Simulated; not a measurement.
# ZnO: phonon calculation

The run: phonon calculation of ZnO (4 atoms in the cell). Method and program: DFT, PBEsol, all-electron LAPW, scalar-relativistic; harmonic phonons by finite displacements, no spin polarisation.

The structure derives from an entry of the Crystallography Open Database. It belongs to a series of runs on one base structure; here: volume scaled by 0.985. Figures and captions count atoms from 1; the log counts them from 0 in places.

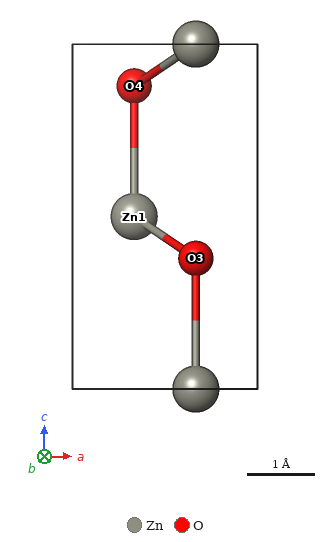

*The input geometry (ball-and-stick view of the cell of the calculation, along the b axis; atoms are numbered from 1 in the order of the input).*

Near neighbours in the crystal (not all of them lie inside the picture): Zn has 4 O at 1.96 to 1.97 Å; O has 4 Zn at 1.96 to 1.97 Å.

### The input
```yaml
crystal:
  lattice:
    - [3.21379848722, 0.0, 0.0]
    - [-1.60689924361, 2.78323113257, 0.0]
    - [0.0, 0.0, 5.18802447225]
  atoms:
    - { symbol: Zn, position: [0.333333333333, 0.666666666667, 0.500036224115] }
    - { symbol: Zn, position: [0.666666666667, 0.333333333333, 3.6224115e-05] }
    - { symbol: O, position: [0.666666666667, 0.333333333333, 0.378973775885] }
    - { symbol: O, position: [0.333333333333, 0.666666666667, 0.878973775885] }
kpoints:
  mp_grid: { grid: [6, 6, 4] }
scf:
  occupations: { method: fixed }
hamiltonian:
  xc: pbesol
  pseudopotentials: { kind: all_electron, lapw: { basis_error: 0.001 } }
phonons:
  supercell: [1, 1, 1]
```

Run on 1 thread of Arm Neoverse V1, 24 GiB of memory available, shared host.

Run as:
```bash
dft run input.yaml --threads 1 --pin off --max-ram 3072MiB --backend cpu --events-out ev --progress --plain --runs-dir out
```

### Output
```
LAPW: plane waves up to 11.052 Å⁻¹, error target 1.0e-3 eV per atom; small_component_spin mean_spin; O in spheres of 0.850 Å, 8 of its electrons in bands, Dirac shells []; Zn in spheres of 1.050 Å, 20 of its electrons in bands, Dirac shells [] (how accurate: hamiltonian.pseudopotentials.lapw.basis_error, Limitations)
Engine: dft, aarch64-unknown-linux-gnu
Pseudopotentials: kind: all_electron
Pseudopotential: Zn, LAPW, valence charge 20, lapw/all_electron/scalar/gaussian/Zn, Koelling and Harmon's equation, gaussian nucleus
Pseudopotential: O, LAPW, valence charge 8, lapw/all_electron/scalar/gaussian/O, Koelling and Harmon's equation, gaussian nucleus
Functional definition: PBEsol
  exchange = pbesol_x
  correlation = pbesol_c
davidson cushion auto → on  (no smearing: the cushion is to keep the highest requested band from converging to the state above it; pin scf.eigensolver.cushion to override)
Crystal: 4 atoms, lattice volume = 46.406 Å³
Basis set: ecut = 465.3602956668788 eV, 1087 PW (Γ), exchange–correlation at level 2
Bands: 34, of which v1, the nominal top of the filled ones, is band 28 counted from 1 (27 counted from 0)
Symmetry: 12 space group operations
k-points: 21 of 144 (time reversal used)
Non-local potential: Zn, projectors of the file, none
Non-local potential: O, projectors of the file, none
Initial density: superposition of atomic densities (chi_scale 0.1, normalization cell, long waves kept (reshape's long-wave potential 0.00 eV rms))
Initial wavefunctions: plane waves of lowest kinetic energy (no species holds an atomic orbital)
Functional: x = pbesol(κ = 0.804, μ = 0.12345679012345678), c = pbesol(β = 0.046)
iter 1 solved again at ethr=1.25e-2 eV; its pass at ethr=1.00e-1 eV (dr2=6.98e0 eV) is discarded
SCF iter   1: F=—  HF=-101757.125804 eV  |F-HF|=—  |Δ(HF+E_count)|=         —  Δρ=1.12e-1  dr2=6.98e0  ethr=1.25e-2  ⟨swp⟩=2.0  Hψ=4577  notcnv=0
preconditioner: auto → Resta (q_TF=auto, 2.815 Å⁻¹)  ε∞=6.3  [insulator: Δε(μ)=1.497 eV  Ē_g=14.171 eV  n_scr=22 (ndim 8)  ℏωp=32.7 eV  f_vac=0.035  ε∞_Penn≈6.3]
iter 2 solved again at ethr=3.40e-4 eV; its pass at ethr=1.25e-2 eV (dr2=1.91e-1 eV) is discarded
SCF iter   2: F=—  HF=-101754.398186 eV  |F-HF|=—  |Δ(HF+E_count)|=    2.73e0  Δρ=2.42e-2  dr2=1.90e-1  ethr=3.40e-4  ⟨swp⟩=2.0  Hψ=3744  notcnv=0
SCF iter   3: F=—  HF=-101754.267517 eV  |F-HF|=—  |Δ(HF+E_count)|=   1.31e-1  Δρ=2.53e-2  dr2=4.02e-1  ethr=3.39e-4  ⟨swp⟩=3.0  Hψ=2245  notcnv=0
SCF iter   4: F=—  HF=-101754.287104 eV  |F-HF|=—  |Δ(HF+E_count)|=         —  Δρ=8.44e-3  dr2=4.18e-2  ethr=3.39e-4  ⟨swp⟩=2.6  Hψ=2184  notcnv=0
the basis was enlarged: its passes take 310.9 KiB over the memory plan, 1 of 1 planned eigensolver slots
SCF iter   5: F=—  HF=-101754.187064 eV  |F-HF|=—  |Δ(HF+E_count)|=   1.00e-1  Δρ=3.65e-3  dr2=3.79e-3  ethr=7.46e-5  ⟨swp⟩=2.5  Hψ=2187  notcnv=0
SCF iter   6: F=—  HF=-101754.179733 eV  |F-HF|=—  |Δ(HF+E_count)|=   7.33e-3  Δρ=6.94e-4  dr2=2.77e-4  ethr=6.76e-6  ⟨swp⟩=3.0  Hψ=2458  notcnv=0
SCF iter   7: F=—  HF=-101754.179920 eV  |F-HF|=—  |Δ(HF+E_count)|=   1.87e-4  Δρ=1.38e-4  dr2=1.16e-5  ethr=4.95e-7  ⟨swp⟩=3.0  Hψ=2362  notcnv=0
SCF iter   8: F=—  HF=-101754.179929 eV  |F-HF|=—  |Δ(HF+E_count)|=   8.33e-6  Δρ=4.14e-5  dr2=9.97e-7  ethr=2.07e-8  ⟨swp⟩=3.0  Hψ=2471  notcnv=0
SCF iter   9: F=—  HF=-101754.179929 eV  |F-HF|=—  |Δ(HF+E_count)|=   1.74e-7  Δρ=8.55e-6  dr2=3.77e-8  ethr=1.78e-9  ⟨swp⟩=3.0  Hψ=2348  notcnv=0
SCF iter  10: F=—  HF=-101754.179929 eV  |F-HF|=—  |Δ(HF+E_count)|=   1.01e-8  Δρ=2.49e-6  dr2=3.27e-9  ethr=6.73e-11  ⟨swp⟩=3.0  Hψ=2289  notcnv=0
SCF iter  11: F=-101754.179929 eV  HF=-101754.179929 eV  |F-HF|=1.46e-11  |Δ(HF+E_count)|=   1.12e-9  Δρ=5.28e-7  dr2=1.38e-10  ethr=1.20e-11 (applied; sched 5.85e-12)  ⟨swp⟩=3.0  Hψ=2260  notcnv=0
SCF 1 converged in 11 iterations: F = -101754.179929 eV  dr2 = 1.38e-10
Symmetry: 2 space group operations
k-points: 47 of 144 (time reversal used)
Initial density: handed on by an earlier stage of this run
Initial wavefunctions: plane waves of lowest kinetic energy (no species holds an atomic orbital; no wavefunctions were taken with the density)
iter 1 solved again at ethr=1.04e-7 eV; its pass at ethr=1.00e-1 eV (dr2=5.82e-5 eV) is discarded
SCF iter   1: F=—  HF=-101754.179477 eV  |F-HF|=—  |Δ(HF+E_count)|=         —  Δρ=2.33e-4  dr2=3.52e-5  ethr=1.04e-7  ⟨swp⟩=4.6  Hψ=13224  notcnv=0
preconditioner: auto → Resta (q_TF=auto, 2.815 Å⁻¹)  ε∞=6.3  [insulator: Δε(μ)=0.739 eV  Ē_g=14.149 eV  n_scr=22 (ndim 8)  ℏωp=32.7 eV  f_vac=0.114  ε∞_Penn≈6.3]
SCF iter   2: F=—  HF=-101754.179477 eV  |F-HF|=—  |Δ(HF+E_count)|=   7.39e-8  Δρ=1.49e-4  dr2=1.97e-5  ethr=6.29e-8  ⟨swp⟩=2.1  Hψ=4845  notcnv=0
SCF iter   3: F=—  HF=-101754.179476 eV  |F-HF|=—  |Δ(HF+E_count)|=   1.11e-6  Δρ=6.38e-5  dr2=3.02e-6  ethr=3.53e-8  ⟨swp⟩=3.0  Hψ=5020  notcnv=0
SCF iter   4: F=—  HF=-101754.179475 eV  |F-HF|=—  |Δ(HF+E_count)|=   1.30e-6  Δρ=2.76e-5  dr2=1.17e-6  ethr=5.39e-9  ⟨swp⟩=2.7  Hψ=4938  notcnv=0
SCF iter   5: F=—  HF=-101754.179474 eV  |F-HF|=—  |Δ(HF+E_count)|=   3.98e-7  Δρ=1.39e-5  dr2=2.62e-7  ethr=2.08e-9  ⟨swp⟩=2.9  Hψ=4935  notcnv=0
SCF iter   6: F=—  HF=-101754.179474 eV  |F-HF|=—  |Δ(HF+E_count)|=   5.51e-8  Δρ=8.34e-6  dr2=3.57e-8  ethr=4.67e-10  ⟨swp⟩=3.0  Hψ=5077  notcnv=0
SCF iter   7: F=—  HF=-101754.179474 eV  |F-HF|=—  |Δ(HF+E_count)|=   6.33e-9  Δρ=2.85e-6  dr2=4.24e-9  ethr=6.38e-11  ⟨swp⟩=3.0  Hψ=5113  notcnv=0
iter 8 solved again at ethr=1.00e-12 eV; its pass at ethr=7.57e-12 eV (dr2=2.29e-10 eV) is discarded
SCF iter   8: F=-101754.179474 eV  HF=-101754.179474 eV  |F-HF|=1.75e-10  |Δ(HF+E_count)|=   3.54e-9  Δρ=6.64e-7  dr2=2.28e-10  ethr=8.22e-12 (applied; sched 1.00e-12)  ⟨swp⟩=2.0  Hψ=8735  notcnv=0
SCF 2 converged in 8 iterations: F = -101754.179474 eV  dr2 = 2.28e-10
iter 1 solved again at ethr=1.01e-7 eV; its pass at ethr=1.00e-1 eV (dr2=5.65e-5 eV) is discarded
SCF iter   1: F=—  HF=-101754.179464 eV  |F-HF|=—  |Δ(HF+E_count)|=         —  Δρ=2.33e-4  dr2=3.37e-5  ethr=1.01e-7  ⟨swp⟩=4.7  Hψ=13237  notcnv=0
preconditioner: auto → Resta (q_TF=auto, 2.815 Å⁻¹)  ε∞=6.3  [insulator: Δε(μ)=0.739 eV  Ē_g=14.147 eV  n_scr=22 (ndim 8)  ℏωp=32.7 eV  f_vac=0.113  ε∞_Penn≈6.3]
SCF iter   2: F=—  HF=-101754.179464 eV  |F-HF|=—  |Δ(HF+E_count)|=   3.58e-7  Δρ=1.48e-4  dr2=1.92e-5  ethr=6.02e-8  ⟨swp⟩=2.1  Hψ=4845  notcnv=0
SCF iter   3: F=—  HF=-101754.179464 eV  |F-HF|=—  |Δ(HF+E_count)|=   3.54e-7  Δρ=7.46e-5  dr2=3.56e-6  ethr=3.42e-8  ⟨swp⟩=3.0  Hψ=5032  notcnv=0
SCF iter   4: F=—  HF=-101754.179462 eV  |F-HF|=—  |Δ(HF+E_count)|=   1.79e-6  Δρ=2.71e-5  dr2=1.21e-6  ethr=6.35e-9  ⟨swp⟩=2.5  Hψ=4905  notcnv=0
SCF iter   5: F=—  HF=-101754.179462 eV  |F-HF|=—  |Δ(HF+E_count)|=   3.10e-7  Δρ=1.31e-5  dr2=2.06e-7  ethr=2.16e-9  ⟨swp⟩=3.0  Hψ=4985  notcnv=0
SCF iter   6: F=—  HF=-101754.179462 eV  |F-HF|=—  |Δ(HF+E_count)|=   6.78e-8  Δρ=9.13e-6  dr2=3.74e-8  ethr=3.68e-10  ⟨swp⟩=3.0  Hψ=5061  notcnv=0
SCF iter   7: F=—  HF=-101754.179462 eV  |F-HF|=—  |Δ(HF+E_count)|=   1.50e-8  Δρ=3.20e-6  dr2=5.33e-9  ethr=6.69e-11  ⟨swp⟩=3.0  Hψ=5110  notcnv=0
SCF iter   8: F=—  HF=-101754.179462 eV  |F-HF|=—  |Δ(HF+E_count)|=   4.37e-9  Δρ=1.32e-6  dr2=8.52e-10  ethr=1.24e-11 (applied; sched 9.51e-12)  ⟨swp⟩=3.0  Hψ=5211  notcnv=0
SCF iter   9: F=-101754.179462 eV  HF=-101754.179462 eV  |F-HF|=2.04e-10  |Δ(HF+E_count)|=  3.49e-10  Δρ=4.92e-7  dr2=9.85e-11  ethr=1.14e-11 (applied; sched 1.52e-12)  ⟨swp⟩=2.2  Hψ=4849  notcnv=0
SCF 3 converged in 9 iterations: F = -101754.179462 eV  dr2 = 9.85e-11
iter 1 solved again at ethr=4.00e-7 eV; its pass at ethr=1.00e-1 eV (dr2=2.24e-4 eV) is discarded
SCF iter   1: F=—  HF=-101754.179507 eV  |F-HF|=—  |Δ(HF+E_count)|=         —  Δρ=5.45e-4  dr2=2.05e-4  ethr=4.00e-7  ⟨swp⟩=4.1  Hψ=12778  notcnv=0
SCF iter   2: F=—  HF=-101754.179457 eV  |F-HF|=—  |Δ(HF+E_count)|=   5.00e-5  Δρ=3.35e-4  dr2=7.80e-5  ethr=3.66e-7  ⟨swp⟩=2.0  Hψ=4842  notcnv=0
iter 3 solved again at ethr=5.35e-9 eV; its pass at ethr=1.39e-7 eV (dr2=2.99e-6 eV) is discarded
SCF iter   3: F=—  HF=-101754.179433 eV  |F-HF|=—  |Δ(HF+E_count)|=   2.36e-5  Δρ=6.34e-5  dr2=2.99e-6  ethr=5.35e-9  ⟨swp⟩=2.0  Hψ=8562  notcnv=0
SCF iter   4: F=—  HF=-101754.179434 eV  |F-HF|=—  |Δ(HF+E_count)|=   7.39e-7  Δρ=3.24e-5  dr2=4.41e-7  ethr=5.34e-9  ⟨swp⟩=3.0  Hψ=5540  notcnv=0
SCF iter   5: F=—  HF=-101754.179432 eV  |F-HF|=—  |Δ(HF+E_count)|=   1.84e-6  Δρ=1.51e-5  dr2=8.55e-8  ethr=7.88e-10  ⟨swp⟩=3.0  Hψ=5637  notcnv=0
SCF iter   6: F=—  HF=-101754.179432 eV  |F-HF|=—  |Δ(HF+E_count)|=   4.04e-8  Δρ=8.28e-6  dr2=4.28e-8  ethr=1.53e-10  ⟨swp⟩=3.0  Hψ=5164  notcnv=0
SCF iter   7: F=—  HF=-101754.179432 eV  |F-HF|=—  |Δ(HF+E_count)|=   1.05e-9  Δρ=2.04e-6  dr2=2.96e-9  ethr=7.64e-11  ⟨swp⟩=3.0  Hψ=5129  notcnv=0
SCF iter   8: F=-101754.179432 eV  HF=-101754.179432 eV  |F-HF|=7.71e-10  |Δ(HF+E_count)|=   1.31e-9  Δρ=9.91e-7  dr2=7.24e-10  ethr=1.21e-11 (applied; sched 5.28e-12)  ⟨swp⟩=3.0  Hψ=5108  notcnv=0
SCF 4 converged in 8 iterations: F = -101754.179432 eV  dr2 = 7.24e-10
iter 1 solved again at ethr=4.06e-7 eV; its pass at ethr=1.00e-1 eV (dr2=2.27e-4 eV) is discarded
SCF iter   1: F=—  HF=-101754.179532 eV  |F-HF|=—  |Δ(HF+E_count)|=         —  Δρ=5.44e-4  dr2=2.05e-4  ethr=4.06e-7  ⟨swp⟩=4.1  Hψ=12773  notcnv=0
preconditioner: auto → Resta (q_TF=auto, 2.815 Å⁻¹)  ε∞=6.3  [insulator: Δε(μ)=0.740 eV  Ē_g=14.149 eV  n_scr=22 (ndim 8)  ℏωp=32.7 eV  f_vac=0.113  ε∞_Penn≈6.3]
SCF iter   2: F=—  HF=-101754.179483 eV  |F-HF|=—  |Δ(HF+E_count)|=   4.97e-5  Δρ=3.35e-4  dr2=7.81e-5  ethr=3.66e-7  ⟨swp⟩=2.0  Hψ=4842  notcnv=0
iter 3 solved again at ethr=5.32e-9 eV; its pass at ethr=1.39e-7 eV (dr2=2.98e-6 eV) is discarded
SCF iter   3: F=—  HF=-101754.179459 eV  |F-HF|=—  |Δ(HF+E_count)|=   2.35e-5  Δρ=6.29e-5  dr2=2.98e-6  ethr=5.32e-9  ⟨swp⟩=2.0  Hψ=8559  notcnv=0
SCF iter   4: F=—  HF=-101754.179460 eV  |F-HF|=—  |Δ(HF+E_count)|=   5.94e-7  Δρ=3.19e-5  dr2=4.58e-7  ethr=5.31e-9  ⟨swp⟩=3.0  Hψ=5567  notcnv=0
SCF iter   5: F=—  HF=-101754.179458 eV  |F-HF|=—  |Δ(HF+E_count)|=   1.83e-6  Δρ=1.55e-5  dr2=9.84e-8  ethr=8.19e-10  ⟨swp⟩=3.0  Hψ=5252  notcnv=0
SCF iter   6: F=—  HF=-101754.179458 eV  |F-HF|=—  |Δ(HF+E_count)|=   6.46e-8  Δρ=8.96e-6  dr2=5.40e-8  ethr=1.76e-10  ⟨swp⟩=3.0  Hψ=5315  notcnv=0
SCF iter   7: F=—  HF=-101754.179458 eV  |F-HF|=—  |Δ(HF+E_count)|=   1.44e-8  Δρ=1.92e-6  dr2=3.11e-9  ethr=9.63e-11  ⟨swp⟩=3.0  Hψ=5108  notcnv=0
SCF iter   8: F=-101754.179458 eV  HF=-101754.179458 eV  |F-HF|=5.09e-10  |Δ(HF+E_count)|=   1.00e-9  Δρ=8.14e-7  dr2=5.56e-10  ethr=1.21e-11 (applied; sched 5.55e-12)  ⟨swp⟩=3.0  Hψ=5106  notcnv=0
SCF 5 converged in 8 iterations: F = -101754.179458 eV  dr2 = 5.56e-10
SCF converged after 11 iterations
Free energy (F): -101754.179929 eV
Harris-Foulkes:  -101754.179929 eV  (|F-HF|=1.46e-11)
Internal energy: -101754.179929 eV  (E = F + TS)
E sigma→0 (E₀):  -101754.179929 eV
Fermi energy:    9.350937 eV
--- Per-component energies (eV) ---
  E_band       = -3109.791648
  E_kinetic    = 103533.811382
  E_xc         = -4276.836521
  E_electrostatic = -201011.154790  (all electrons and nuclei)
  E_smearing   = -0.000000  (= −TS)
  E_closure    = 0.000000  (closes the sum)
  E_atoms      = -101734.703437  (free atoms, spherical and without spin; not in F)
  Σ components = -101754.179929   (vs F -101754.179929, Δ=0.00e0)
  Basis errors (estimates in eV, not in F): energy 4.4e-4 per atom: plane waves 4.0e-4 (2.4e-4 summed), levels above the bands 0.0e0, relativity 3.8e-8, radial functions 3.7e-5, core shells 4.0e-9; eigenvalues (radial functions only) 2.3e-6; not estimated: angular momenta, meshes, grids; target (lapw.basis_error) 1.0e-3; muffin-tin radii O 0.850 Å, Zn 1.050 Å
--- Forces (eV/Å), atoms counted from 1 ---
  atom   1  Zn     0.00000000    -0.00000000     0.00117426
  atom   2  Zn    -0.00000000     0.00000000     0.00117426
  atom   3  O     -0.00000000     0.00000000    -0.00117304
  atom   4  O      0.00000000    -0.00000000    -0.00117304
  max |Σ_I F_I| component: 2.45e-6 eV/Å
--- Band table (eV; the first three rows and the last of 21) ---
  k-point 0: bands = ["-493.8440", "-493.8440", "-113.7856", "-113.7854", "-68.1418", "-68.1382", "-68.1347", "-68.1347", "-68.1341", "-68.1341", "-8.8730", "-8.0927", "3.4524", "3.4888", "3.4888", "3.5333", "3.6893", "3.6893", "4.7465", "4.7465", "4.9710", "4.9710", "5.2571", "8.5244", "8.5244", "9.2518", "9.3509", "9.3509", "10.0913", "14.5941", "17.5168", "22.2968", "22.2968", "23.3442"]
  k-point 1: bands = ["-493.8440", "-493.8440", "-113.7856", "-113.7854", "-68.1413", "-68.1387", "-68.1346", "-68.1346", "-68.1342", "-68.1342", "-8.7646", "-8.2131", "3.2840", "3.4151", "3.5055", "3.5055", "3.6460", "3.6460", "4.7906", "4.7906", "4.9507", "4.9507", "5.8735", "8.2830", "8.6474", "8.6474", "9.2322", "9.2322", "11.2464", "14.0643", "17.9977", "21.6129", "22.3163", "22.3163"]
  k-point 2: bands = ["-493.8440", "-493.8440", "-113.7855", "-113.7855", "-68.1400", "-68.1400", "-68.1344", "-68.1344", "-68.1344", "-68.1344", "-8.4949", "-8.4949", "3.2367", "3.2367", "3.5627", "3.5627", "3.5627", "3.5627", "4.8821", "4.8821", "4.8821", "4.8821", "7.0578", "7.0578", "8.9419", "8.9419", "8.9419", "8.9419", "12.7901", "12.7901", "19.3923", "19.3923", "22.5793", "22.5793"]
  k-point 20: bands = ["-493.8440", "-493.8440", "-113.7854", "-113.7854", "-68.1401", "-68.1401", "-68.1361", "-68.1361", "-68.1361", "-68.1361", "-7.9388", "-7.9388", "3.4292", "3.4292", "3.6751", "3.6751", "4.2826", "4.2826", "4.7486", "4.7486", "5.3135", "5.3135", "5.5566", "5.5566", "6.5561", "6.5561", "8.0388", "8.0388", "17.2558", "17.2558", "17.3658", "17.3658", "18.2760", "18.2760"]
--- Phonons: 4 displaced members + reference (amplitude 0.01 Å, Σ member SCF iterations 33) ---
  symmetry images taken by strict's conditions (phonons.symmetry_images: auto; settled by no image being taken that strict refuses)
  ASR residual: 2.399e-3 → 0.000e0 eV/Å²; symmetrization residual: 2.343e-3 eV/Å²
  largest component of a force at the reference: 1.2e-3 eV/Å
  ASR residual per site (eV/Å²): 2.40e-3 2.40e-3 1.58e-3 1.58e-3
  Γ frequencies (cm⁻¹): 0.00 0.00 0.00 86.30 86.30 255.08 381.26 400.91 400.91 433.46 433.46 542.00
  density of states and harmonic sums: on the 22×22×12 q-mesh, interpolated from the force constants of a 1×1×1 supercell (no non-analytic term)
  largest difference from the sums on the solved wave vectors: F 3.51e-1 eV, S 6.10e-4 and C_V 2.58e-4 eV/K
  zero-point energy: 0.214546 eV/cell   skipped modes (ω ≤ 0): 3   left out of the sums: 4.30e-5 of the cell's modes: C_V's classical limit lies that fraction below 3 k_B per atom; for a crystal, a wire or a layer, F and S can be off by more, and a phonons.interpolated_qmesh denser along its periods is the remedy for the sampling
```

### Summary

| quantity | value |
| --- | --- |
| outcome | converged |
| space group (tolerance 0.01 Å) | P6₃mc (186) |
| electrons in bands (core shells apart) | 56 |
| free energy | −101754.1799 eV |
| Fermi energy | 9.351 eV |
| gap on the k-point mesh | 0.74 eV |
| largest force (length of the vector) | 0.001 eV/Å |
| wall time | 4.8 min |
| peak memory | 0.47 GiB |
